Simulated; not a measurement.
Single-point calculation, with input and output: La₂O₃

- system: La₂O₃ (P-62m, 5 atoms in the cell)
- method: DFT, PBE, plane waves, PAW, no spin polarisation

The structure derives from an entry of the Crystallography Open Database. Figures and captions count atoms from 1; the log counts them from 0 in places.

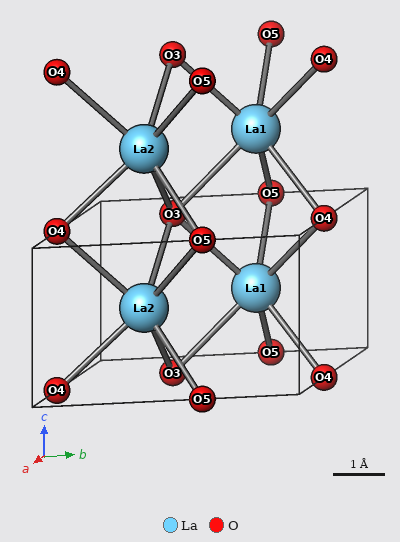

The input geometry (ball-and-stick view of the cell of the calculation, repeated 1 × 1 × 2, seen slightly off an axis; atoms are numbered from 1 in the order of the input). Near neighbours in the crystal (not all of them lie inside the picture): La has 6 O at 2.36 Å; O has 4 La at 2.36 Å.

Input file
```yaml
crystal:
  lattice:
    - [5.45470735689, -4.006715794593e-11, 1.530736628595e-16]
    - [-2.72735367841, 4.723915141297, -9.722026085841e-17]
    - [2.383742493289e-16, -3.719210687341e-17, 3.17682595413]
  atoms:
    - { symbol: La, position: [0.3333333333333, 0.6666666666667, 0.5000324370276] }
    - { symbol: La, position: [0.6666666666667, 0.3333333333333, 0.4999675629724] }
    - { symbol: O, position: [0.3624482450526, 0.3624482450526, -4.303436160495e-18] }
    - { symbol: O, position: [0.6375517549474, 6.563192933553e-18, 6.492765430383e-18] }
    - { symbol: O, position: [1.110223024625e-16, 0.6375517549474, -1.67911640267e-18] }
basis:
  ecutwfc: 420
  ecutrho_ratio: 4
kpoints:
  mp_grid: { grid: [8, 8, 4], shift: [0.5, 0.5, 0.5] }
hamiltonian:
  xc: pbe
scf:
  occupations: { method: gaussian, width: 0.05 }
  convergence: { dr2_threshold: 0.0001 }
output:
  forces: true
  stress: true
  write_density: true
  write_potential: true
  elf: true
  volumetric_format: npy
```

Command:
```bash
dft run input.yaml --threads 8 --pin off --max-ram 12288MiB --backend cpu --events-out ev --progress --plain --runs-dir out
```

Log
```
Warning: crystal.symmetry: narrowed to the stabiliser of the k-point mesh — unitary ops 6 → 2; excluded 4 operations that carry a point of the 8×8×4 mesh (shift [0.5, 0.5, 0.5]) off the mesh (the run samples exactly the mesh kpoints.mp_grid names, as under crystal.symmetry.detect: false, and its converged state has the mesh's symmetry, not the crystal's; ε∞, the Born charges and the force constants of a linear response (`dielectric:` by the response, `phonons.method: dfpt`) are averaged over those of the crystal's operations that the state keeps within a tolerance, where `mesh_tensors`, `unaveraged_element` or `gamma_mean_max_change_ev_ang2` stands beside them; a row that `dielectric.field_direction` solves alone is averaged likewise, with nothing beside; a Γ-centred mesh of equal divisions is mapped onto itself by every operation and keeps the whole group, as does a half-shifted one under kpoints.further_shifts: images)
Warning: scf.convergence.dr2_threshold = 1e-4 eV is looser than this run's default, which is 1e-7 eV or tighter. The error in the forces grows as the threshold's square root, so leave the key out unless less accurate forces are enough
Warning: output.stress: scf.convergence.dr2_threshold = 1e-4 eV is looser than the 5e-10 eV advised for a printed stress (1e-10 eV for each atom of the cell: 5). What an SCF threshold leaves in a stress goes as its square root, and in the free energy as the threshold itself, and one threshold admits the most on a small cell: of the crystals measured, under no hybrid functional and no lock of the moments, on runs that ended without the residual-converged pass, on stresses that held no estimate of that error, the worst erred by over 100 MPa in a component at 1e-7 eV an atom and by under 5 at 1e-10. Set scf.convergence.dr2_threshold to 5e-10 eV or tighter. The threshold is an SCF's pass mark: one that does not reach it within its budget of iterations ends unconverged, or closes short of it on a stop that the run arms, and scf.convergence.dr2_threshold's page says what that costs each kind of run
Engine: dft, aarch64-unknown-linux-gnu
Pseudopotentials: kind: paw
Pseudopotential: La, paw, valence charge 11, recommended cutoff 420 eV (normal), La.paw
Pseudopotential: O, paw, valence charge 6, recommended cutoff 420 eV (normal), O.paw
Functional definition: PBE
  parameter kappa = 0.804
  parameter beta = 0.06672455060314922
  exchange = pbe_x(kappa = kappa, mu = beta*pi^2/3)
  correlation = pbe_c(beta = beta)
Crystal: 5 atoms, lattice volume = 81.859 Å³
Basis set: ecut = 420 eV, 1589 PW (Γ), exchange–correlation on 80×80×48 points (8 copies of the dense FFT grid, shifted against one another)
Bands: 25, of which v1, the nominal top of the filled ones, is band 20 counted from 1 (19 counted from 0)
Symmetry: 2 space group operations
k-points: 72 of 256 (time reversal used)
Non-local potential: La, projectors of the file, l = 0: 3, l = 1: 2, l = 2: 2, l = 3: 3
Non-local potential: O, projectors of the file, l = 0: 2, l = 1: 2, l = 2: 1
PAW form: soft (Blöchl's): semilocal exchange-correlation on the pseudo side does not see the compensation charge
PAW one-centre angular grid: La, 590 points (default); XC on 64 Gauss nodes
PAW one-centre angular grid: O, 110 points (default); XC on 64 Gauss nodes
Initial density: superposition of atomic densities (neutral atoms: chi_scale 0, normalization atom), corrected by the library's trained network
Initial wavefunctions: pseudopotential atomic-orbital guess
Functional: x = pbe(κ = 0.804, μ = 0.2195149727645171), c = pbe(β = 0.06672455060314922)
SCF iter   1: F=—  HF=-14208.513978 eV  |F-HF|=—  |Δ(HF+E_count)|=         —  Δρ=5.65e-3  dr2=2.00e-2  ethr=1.77e-3  ⟨swp⟩=6.2  Hψ=8766  notcnv=0
preconditioner: auto → Resta (q_TF=auto, 2.421 Å⁻¹)  ε∞=4.9  [insulator: Δε(μ)=2.294 eV  Ē_g=12.476 eV  σ=0.050 eV  W_gap=1.00  n_scr=26 (ndim 8)  ℏωp=24.6 eV  f_vac=0.103  D(μ)=0.00/eV (n_scr^D=0)  ε∞_Penn≈4.9]
SCF iter   2: F=—  HF=-14208.514672 eV  |F-HF|=—  |Δ(HF+E_count)|=   6.94e-4  Δρ=3.01e-3  dr2=4.69e-3  ethr=5.00e-5  ⟨swp⟩=2.9  Hψ=4123  notcnv=0  defer=72
SCF iter   3: F=—  HF=-14208.515144 eV  |F-HF|=—  |Δ(HF+E_count)|=   4.72e-4  Δρ=1.44e-3  dr2=1.43e-3  ethr=1.17e-5  ⟨swp⟩=2.0  Hψ=2579  notcnv=0  defer=72
SCF iter   4: F=—  HF=-14208.515676 eV  |F-HF|=—  |Δ(HF+E_count)|=   5.32e-4  Δρ=6.59e-4  dr2=3.45e-4  ethr=3.57e-6  ⟨swp⟩=2.4  Hψ=2471  notcnv=0  defer=72
SCF iter   5: F=—  HF=-14208.515829 eV  |F-HF|=—  |Δ(HF+E_count)|=   1.53e-4  Δρ=1.40e-4  dr2=2.31e-5  ethr=8.62e-7  ⟨swp⟩=2.9  Hψ=3330  notcnv=0  defer=72
SCF iter   6: F=-14208.515844 eV  HF=-14208.515843 eV  |F-HF|=7.40e-7  |Δ(HF+E_count)|=   1.34e-5  Δρ=2.79e-5  dr2=8.46e-7  ethr=5.77e-8  ⟨swp⟩=19.9  Hψ=20187  notcnv=0
SCF 1 converged in 6 iterations: F = -14208.515844 eV  dr2 = 8.46e-7
  greatest PAW one-centre occupation: 0.972 electrons in one spin orbital (limit 2), on the La atom at site 1 (counted from 0), in its partial waves of l = 0
```

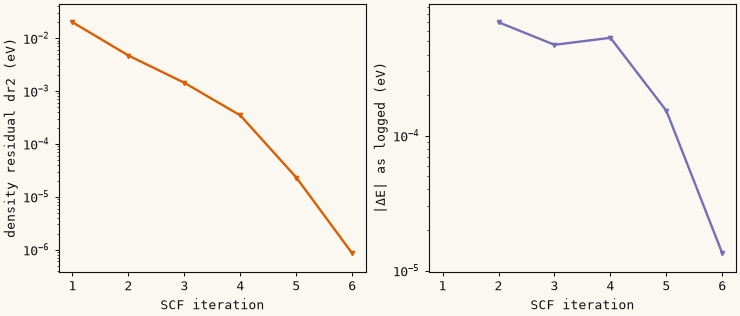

Convergence of the self-consistent field: density residual dr2 and size of the energy change against the SCF iteration. The residual falls at every step.

```
SCF converged after 6 iterations
Free energy (F): -14208.515844 eV
Harris-Foulkes:  -14208.515843 eV  (|F-HF|=7.40e-7)
Internal energy: -14208.515844 eV  (E = F + TS)
E sigma→0 (E₀):  -14208.515844 eV
Fermi energy:    11.027660 eV
--- Per-component energies (eV) ---
  E_band       = -25.175656
  E_kinetic    = 929.540550
  E_local      = -1896.301897  (includes V_loc(G=0)·N_el)
  E_nonlocal   = 338.810560
  E_hartree    = 713.964554
  E_xc         = -508.067624
  E_vxc        = -588.201092  (∫ρ·V_xc dr)
  E_paw        = -11309.695443  (= ΣΔE_a)
  E_vpaw       = -236.978531  (= ΣTr[D̂ρ^β])
  E_aug_tail   = 0.007286  (compensation charges beyond the density's cutoff)
  E_ewald      = -2476.773829
  E_smearing   = -0.000000  (= −TS)
  E_closure    = 0.000000  (closes the sum)
  Σ components = -14208.515844   (vs F -14208.515844, Δ=0.00e0)
--- Forces (eV/Å), atoms counted from 1 ---
  atom   1  La    -0.00027424     0.00041876    -0.00029139
  atom   2  La     0.00049977    -0.00002812     0.00029139
  atom   3  O     -0.00006379    -0.00011049     0.00000000
  atom   4  O      0.00012251    -0.00000980     0.00000017
  atom   5  O     -0.00006974     0.00010119    -0.00000017
  max |Σ_I F_I| component: 3.72e-4 eV/Å
--- Stress (GPa, compression-positive) ---
       22.298054      -0.000118      -0.000001
       -0.000118      22.297918       0.000001
       -0.000001       0.000001      22.429428
  P = ⅓ Tr σ = 22.3418 GPa (223.418 kbar)
--- Band table (eV; the first three rows and the last of 72) ---
  k-point 0: bands = ["-20.8088", "-20.0826", "-8.2877", "-8.2377", "-6.8788", "-4.2085", "-4.1716", "-3.1629", "-2.9321", "-2.2465", "-2.2021", "7.0628", "7.1188", "7.4386", "8.0094", "8.2491", "8.3154", "8.3214", "8.3976", "9.0708", "12.1505", "13.7878", "14.1950", "14.2485", "14.7395"]
  k-point 1: bands = ["-20.4342", "-19.7894", "-8.9108", "-7.2073", "-7.1460", "-5.2306", "-4.7052", "-4.5263", "-3.3175", "-3.2242", "-1.7810", "6.3234", "6.3564", "7.4317", "8.0563", "8.0961", "8.6608", "8.7063", "9.1717", "9.8693", "13.6212", "14.1631", "14.3084", "14.5758", "14.6253"]
  k-point 2: bands = ["-20.7528", "-20.1494", "-8.3237", "-8.1217", "-6.9641", "-4.1706", "-4.0380", "-3.3104", "-2.8513", "-2.3338", "-2.1874", "6.8810", "7.0990", "7.4298", "7.8766", "8.1083", "8.3970", "8.4316", "8.6015", "9.1118", "12.2016", "13.8596", "14.0055", "14.2448", "14.6481"]
  k-point 71: bands = ["-20.6054", "-20.3153", "-8.3779", "-7.8679", "-7.1704", "-3.9918", "-3.8723", "-3.5256", "-2.8069", "-2.4100", "-2.2320", "6.5906", "7.1819", "7.3590", "7.5421", "8.1299", "8.4284", "8.5723", "8.9336", "9.1572", "12.6085", "13.1472", "13.9637", "14.1242", "14.6528"]
```

File rho_z.tsv
```
# z_ang	rho[e/angstrom^3]
# format = dft-planar-average/11
# lattice	5.454707357	-0.000000000	-0.000000000
# lattice	-2.727353678	4.723915141	0.000000000
# lattice	0.000000000	-0.000000000	3.176825954
# sites	5
# site	57	0.000000000	3.149276761	1.588516024
# site	57	2.727353678	1.574638380	1.588309930
# site	8	0.988524554	1.712174753	-0.000000000
# site	8	3.477658248	-0.000000000	-0.000000000
# site	8	-1.738829124	3.011740389	0.000000000
0.000000	8.473293e-1
0.132368	8.022483e-1
0.264735	6.825239e-1
0.397103	5.329076e-1
0.529471	4.103478e-1
0.661839	3.475591e-1
0.794206	3.385157e-1
0.926574	3.607818e-1
1.058942	3.935763e-1
1.191310	4.237533e-1
1.323677	4.477986e-1
1.456045	4.646170e-1
1.588413	4.708803e-1
1.720781	4.646170e-1
1.853148	4.477986e-1
1.985516	4.237533e-1
2.117884	3.935763e-1
2.250252	3.607818e-1
2.382619	3.385157e-1
2.514987	3.475591e-1
2.647355	4.103478e-1
2.779723	5.329076e-1
2.912090	6.825239e-1
3.044458	8.022483e-1
```

File v_z.tsv
```
# z_ang	v_es[eV]	v_tot[eV]
# format = dft-planar-average/11
# xc	pbe
# density_cutoff_ev	1680
# datasets	La=:simpson_from_first_knot:soft	O=:simpson_from_first_knot:soft
# lattice	5.454707357	-0.000000000	-0.000000000
# lattice	-2.727353678	4.723915141	0.000000000
# lattice	0.000000000	-0.000000000	3.176825954
# sites	5
# site	57	0.000000000	3.149276761	1.588516024
# site	57	2.727353678	1.574638380	1.588309930
# site	8	0.988524554	1.712174753	-0.000000000
# site	8	3.477658248	-0.000000000	-0.000000000
# site	8	-1.738829124	3.011740389	0.000000000
0.000000	6.912922e0	-4.249040e0
0.132368	7.168876e0	-3.871756e0
0.264735	7.827485e0	-2.949872e0
0.397103	8.585588e0	-1.865118e0
0.529471	9.179244e0	-9.208393e-1
0.661839	9.108839e0	-7.119432e-1
0.794206	7.625614e0	-2.066153e0
0.926574	5.419635e0	-4.312892e0
1.058942	3.373209e0	-6.468299e0
1.191310	1.822619e0	-8.112876e0
1.323677	9.474798e-1	-9.042423e0
1.456045	6.053245e-1	-9.434521e0
1.588413	5.482364e-1	-9.528540e0
1.720781	6.053245e-1	-9.434521e0
1.853148	9.474798e-1	-9.042423e0
1.985516	1.822619e0	-8.112876e0
2.117884	3.373209e0	-6.468299e0
2.250252	5.419635e0	-4.312892e0
2.382619	7.625614e0	-2.066153e0
2.514987	9.108839e0	-7.119432e-1
2.647355	9.179244e0	-9.208393e-1
2.779723	8.585588e0	-1.865118e0
2.912090	7.827485e0	-2.949872e0
3.044458	7.168876e0	-3.871756e0
```

Results in brief

```csv
quantity,value
outcome,converged
space group (tolerance 0.01 Å),P-62m (189)
electrons treated,40
free energy,−14208.5158 eV
Fermi energy,11.028 eV
gap on the k-point mesh,2.24 eV
pressure,22.34 GPa
largest force (length of the vector),0.001 eV/Å
hardware,"8 threads of Arm Neoverse V1, 24 GiB of memory available, shared host"
wall time,3.4 s (CPU time 26 s)
peak memory,0.48 GiB
```

Settings chosen away from the usual ones: kpoints.mp_grid.shift = [0.5, 0.5, 0.5], scf.convergence.dr2_threshold = 0.0001. These settings are looser than, or depart from, a standard set-up, so the numbers are not reference values for this system. Warnings of the run: the SCF threshold is loose for the printed forces; the SCF threshold is looser than advised for the printed stress; the k-point mesh lowers the symmetry that the run can use.
